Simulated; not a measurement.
**La$_{2}$Co$_{3}$: density, localisation and related maps**

```xyz
20
Lattice="-1.9684 0.0000 4.3386 9.3801 0.0000 4.2614 0.0000 7.8517 0.0000" Properties=species:S:1:pos:R:3 pbc="T T T"
Co    2.4095    1.9627    5.0196
Co    8.0837    1.9627    4.9810
Co   -0.6723    5.8890    3.6186
Co    5.0019    5.8890    3.5801
Co    3.3937    1.9632    2.8503
Co    7.0995    1.9632    7.1503
Co    0.3119    5.8885    1.4494
Co    4.0177    5.8885    5.7493
Co    7.4116    0.0000    8.5998
Co    3.7057    0.0000    4.2998
Co    8.3958    3.9259    6.4305
Co    2.7215    3.9259    6.4691
La    1.4165    3.2265    0.6435
La    5.1223    3.2265    4.9435
La    2.2892    4.6252    3.6562
La    5.9950    4.6252    7.9562
La    0.4323    0.6994    2.8128
La    6.1065    0.6994    2.7742
La    1.3050    7.1524    5.8255
La    6.9792    7.1524    5.7869
```

Space group Cmce; a structure from a database of computed crystals, not necessarily the ambient phase; spin-polarised.

The calculation used DFT PBE, scalar-relativistic, plane waves, PAW.

In a PAW calculation such maps are meaningful between the atoms, not at the nuclei.

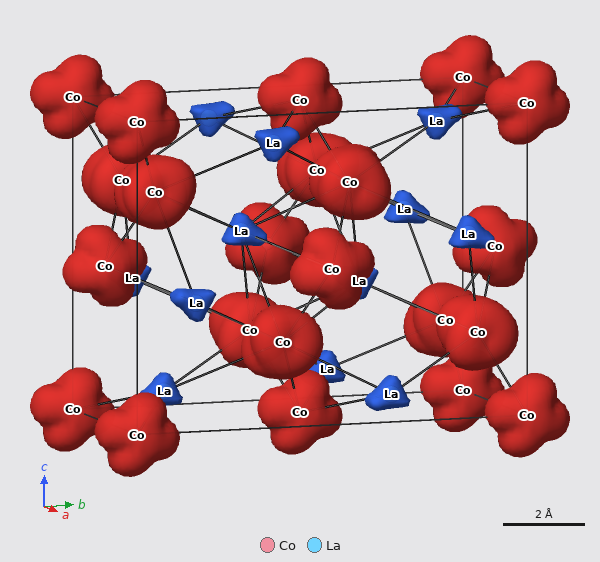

Figure 1. Isosurfaces of the spin density at +0.02 (red) and −0.02 e/Å³ (blue), seen slightly off an axis. Sticks mark near contacts.

Describe the spin distribution.

The spin density sits on Co: +1.0 μB (×8) and +0.8 μB (×4) in one cell of 20 atoms, with smaller moments on other sites: La (up to −0.12 μB): parallel moments on the main sites in this solution. The cell of the calculation (10 atoms) carries 4.0 μB of net spin moment.

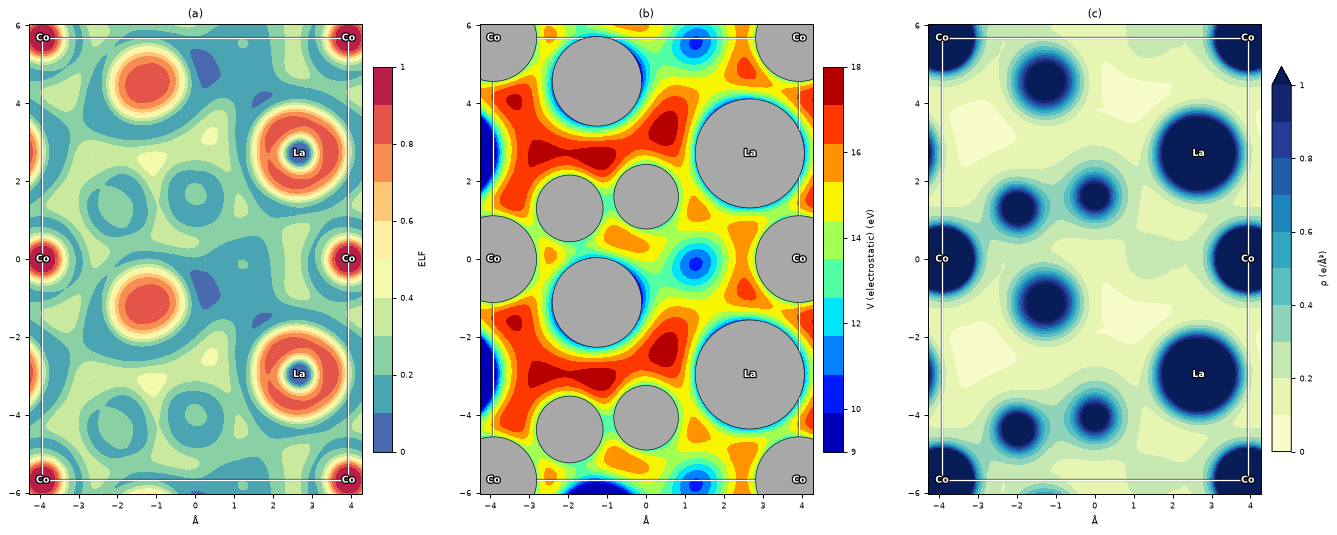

Figure 2. (a) ELF; (b) electrostatic potential energy of an electron; (c) valence charge density (pseudo) on the (11̄0) plane of the conventional cell. Grey discs cover the atomic cores in the potential map.

Describe what can be read from this map.

Atoms in the plane: Co and La. Atoms just off the plane (Co, 0.7 Å away and La, 0.8 Å away) can leave unmarked features too. La–Co (2.99 Å): ρ at the midpoint is about 0.22 e/Å³; the ELF is about 0.15 at the midpoint; no localised pair shows between them. La–Co (3.22 Å): ρ at the midpoint is about 0.16 e/Å³; the ELF is about 0.15 at the midpoint; no shared electron pair shows on this line. Between the atoms the lowest density in this plane is 0.07 e/Å³. The features right at Co and La lie inside the PAW spheres, where the map follows smoothed inner orbitals and isn't to be read closely. Outside the cores the potential energy rises away from the atoms and is highest about 1.7 Å from the nearest atoms; its zero is arbitrary.

Metal or insulator at this level of theory?

It is gapless in this calculation (a metal or semimetal).

Run time: the PBE cell relaxation behind this (10 atoms in its input) took 8 min of wall time on 8 threads of Arm Neoverse V1, with a peak memory of 2.5 GiB. Launch command: `dft run input.yaml --threads 8 --pin off --max-ram 14336MiB --backend cpu --events-out ev --progress --plain --runs-dir out`. The host was shared, so the time is rough. The program was a development build.
